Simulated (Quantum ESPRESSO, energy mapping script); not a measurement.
# Spin model of MnS (Browneite) from collinear orders, part 3 of 3

How strongly do the moments of MnS (Browneite) couple under PBE+U (4 eV), QE, GBRV? The plan is to run several orders and fit a Heisenberg model.

PBE with U = 4 eV on Mn d, ortho-atomic projectors; plane waves, U on orthogonalised atomic orbitals unless named otherwise, collinear spin, no spin–orbit coupling.

So far. Step 9 (Run 8 (uncompensated ++−; cell D, 6 atoms)): The run ends ferrimagnetic, 54.49 meV a magnetic atom below the parallel order of its cell. Step 10 (Run 9 (parallel; cell E, 6 atoms)): The run ends ferromagnetic. For each magnetic atom its energy differs from the parallel run of the first cell by -1.21 meV, an error that one common reference would have brought in.

## (11) Order 10: uncompensated ++−, cell E of 6 atoms

Level of this step: PBE with U = 4 eV on Mn d, ortho-atomic projectors, GBRV potentials (Quantum ESPRESSO).

This order reverses 5.33 of the 12 neighbours at 3.96 Å, 1.33 of the 6 neighbours at 5.60 Å and 16 of the 24 neighbours at 6.86 Å, counted for an average magnetic atom.

pw.in

```
&control
  calculation = 'scf'
  prefix = 'pw'
  outdir = './tmp/'
  pseudo_dir = './pseudo/'
  verbosity = 'low'
/
&system
  ibrav = 0
  nat = 6
  ntyp = 3
  ecutwfc = 45
  ecutrho = 360
  nbnd = 49
  occupations = 'smearing'
  smearing = 'fd'
  degauss = 0.00367493
  nspin = 2
  starting_magnetization(1) = 0.3000
  starting_magnetization(2) = -0.3000
/
&electrons
  conv_thr = 1.5e-08
  electron_maxstep = 120
  mixing_beta = 0.3
  mixing_mode = 'plain'
/
ATOMIC_SPECIES
  Mn1 54.9380 Mn.upf
  Mn2 54.9380 Mn.upf
  S 32.0600 S.upf
CELL_PARAMETERS angstrom
  0.00000000 2.80000000 2.80000000
  0.00000000 2.80000000 -2.80000000
  -8.40000000 -2.80000000 0.00000000
ATOMIC_POSITIONS crystal
  Mn1 0.00000000 0.00000000 0.00000000
  Mn1 0.33333333 0.33333333 0.66666667
  Mn2 0.66666667 0.66666667 0.33333333
  S 0.41666667 0.91666667 0.83333333
  S 0.75000000 0.25000000 0.50000000
  S 0.08333333 0.58333333 0.16666667
K_POINTS automatic
  6 6 6 0 0 0
HUBBARD {ortho-atomic}
U Mn1-3d 4
U Mn2-3d 4
```

Command:

```
> OMP_NUM_THREADS=1 mpirun -n 4 pw.x -nk 4 -in pw.in > pw.out
```

The program printed:

```text
[banner, memory and clock lines left out]
Program PWSCF v.7.5 starts
[...]
unit-cell volume          =     888.8366 (a.u.)^3
     number of atoms/cell      =            6
[...]
number of electrons       =        63.00
     number of Kohn-Sham states=           49
     kinetic-energy cutoff     =      45.0000  Ry
     charge density cutoff     =     360.0000  Ry
[...]
The total energy is F=E-TS. E is the sum of the following terms:
     one-electron contribution =    -473.34145082 Ry
     hartree contribution      =     252.99850157 Ry
     xc contribution           =    -105.64113063 Ry
     ewald contribution        =    -380.15641294 Ry
     Hubbard energy            =       0.14180281 Ry
     total magnetization       =     5.00 Bohr mag/cell
     absolute magnetization    =    14.63 Bohr mag/cell
     convergence has been achieved in  11 iterations
[key lines of the parts left out:]
!    total energy              =    -705.99869001 Ry
the Fermi energy is     7.5441 ev
```

Run time: 95 s. Hardware: 4 MPI ranks of Arm Neoverse V1, shared host; peak memory 1 GiB.

The run ends ferrimagnetic, 71.20 meV a magnetic atom below the parallel order of its cell.

## (12) The fit

Each energy difference is a sum of couplings weighted by the pairs that the order reverses. A few near shells are fitted to the differences by least squares. Energies are those extrapolated to zero occupation width, not the free energies F.

The orders that converged (zero: parallel moments in the same cell):

```csv
order,atoms,energy (meV a magnetic atom),moments (μB),moments kept as typed,"opposed neighbours at 3.96, 5.60, 6.86 Å"
parallel in cell A,4,0.00,4.36,yes,"0, 0, 0"
compensated +− in cell A,4,-104.08,4.29,yes,"8, 0, 16"
parallel in cell B,4,0.00,4.36,yes,"0, 0, 0"
compensated +− in cell B,4,-80.04,4.31,yes,"6, 6, 12"
parallel in cell C,6,0.00,4.36,yes,"0, 0, 0"
uncompensated ++− in cell C,6,-88.63,4.27 to 4.32,yes,"6.67, 2.67, 8"
parallel in cell D,6,0.00,4.36,yes,"0, 0, 0"
uncompensated ++− in cell D,6,-54.49,4.31 to 4.34,yes,"4, 4, 12"
parallel in cell E,6,0.00,4.36,yes,"0, 0, 0"
uncompensated ++− in cell E,6,-71.20,4.29 to 4.33,yes,"5.33, 1.33, 16"
```

Couplings from the energies, with E = −Σ J e·e over ordered pairs:

```csv
pair,distance (Å),neighbours,J (meV)
Mn–Mn,3.96,12,-6.47
Mn–Mn,5.60,6,-0.183
Mn–Mn,6.86,24,-0.0373
```

Adding the shell at 7.92 Å gives -6.4, -0.17, -0.032 and -0.10 meV and a mean-field temperature of 198 K.

In mean field these couplings order at 195 K, and give a Curie–Weiss temperature of -616 K.

## (13) Finite temperature

Mean field ignores fluctuations and overstates the ordering temperature, so the model is also sampled. The heat capacity peaks where order sets in.

Classical unit spins with these couplings on 8×8×4 copies of a cell that holds the lowest order (512 spins), heat-bath sweeps, cooled from random directions, 1009 sweeps to settle and 3027 measured at each temperature, averaged over 4 runs.

```csv
T (K),order along the lowest pattern,net moment,heat capacity (k_B a spin)
23.4,0.19,0.01,1.03
40.0,0.26,0.01,1.08
65.0,0.19,0.01,1.71
81.6,0.11,0.01,1.08
98.2,0.09,0.01,0.86
123,0.08,0.02,0.65
140,0.07,0.02,0.57
156,0.07,0.02,0.50
173,0.07,0.02,0.43
198,0.06,0.02,0.36
215,0.06,0.02,0.32
```

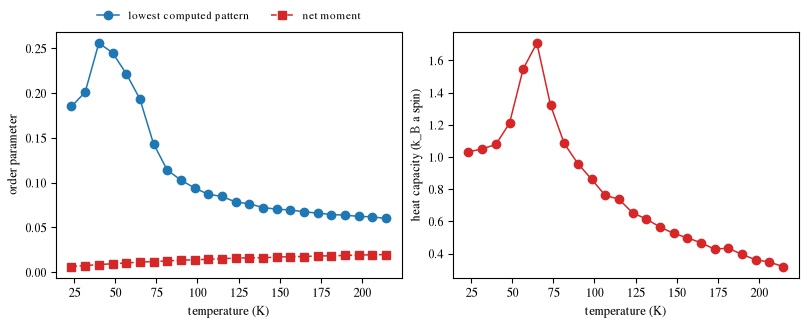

Order parameter and heat capacity against temperature.

The smoothed heat capacity peaks at 62.8 K. The order column follows one pattern alone; equivalent domains or another pattern share the rest.

## (14) Summary of results

* lowest order tried: compensated +− in cell A
* largest fitted value, Mn–Mn at 3.96 Å: -6.47 meV
* ordering temperature, mean field: 195 K
* heat-capacity peak, Monte Carlo: 62.8 K

In words: Of the orders tried, MnS (Browneite) prefers the order “compensated +− in cell A” under PBE+U (4 eV), QE, GBRV, with 8 of 12 neighbours at 3.96 Å, 0 of 6 neighbours at 5.60 Å and 16 of 24 neighbours at 6.86 Å opposed, and the heat capacity of the fitted model peaks near 63 K (Monte Carlo, classical spins). The model's best pattern is not among the orders that were run. The largest fitted coupling is the Mn–Mn pair at 3.96 Å, antiferromagnetic at -6.5 meV, across a ligand at about 109°. The orders also reverse pairs at 7.92 Å, which are not fitted, so the fitted values hold their part too. With 5 differences for 3 couplings the fit misses by 0.78 meV at most, a small part of the spread. In the fitted orders moments change by up to 2.2 % against the parallel run of the same cell, so their size stays put. Monte Carlo puts the peak at 0.32 of the mean-field temperature, low enough to point to frustration or weakly coupled layers or chains. In tests on simple cubic and body-centred models such peaks lay 5 to 6 % under the bulk value. On cooling, the order along the one computed pattern stays at or under 0.26: the model settles in an equivalent domain, a degenerate mixture or another order. The Curie–Weiss temperature is 9.8 times the peak temperature in size, a mark of frustration. The parallel order holds 5 μB a magnetic atom, spin 2.5; the common factor (S+1)/S would raise the classical 62.8 K to 87.9 K, a correction that often overshoots.

[Logs and program files are shortened in this print: banners, set-up blocks, solver, clock and traceback lines can be left out without a mark of their own.]

[Logs are printed without paths, hosts, clocks, repeated set-up lines and the standing remarks that a program may print on its own settings, such as how far it seeks lower states.]

[Hosts, paths, dates, database ids (printed as entryN), source tags and the programs' standing remarks are cut or masked in the printed files.]

[Where a cell is said to come from a database of computed structures, the database is the Materials Project.]
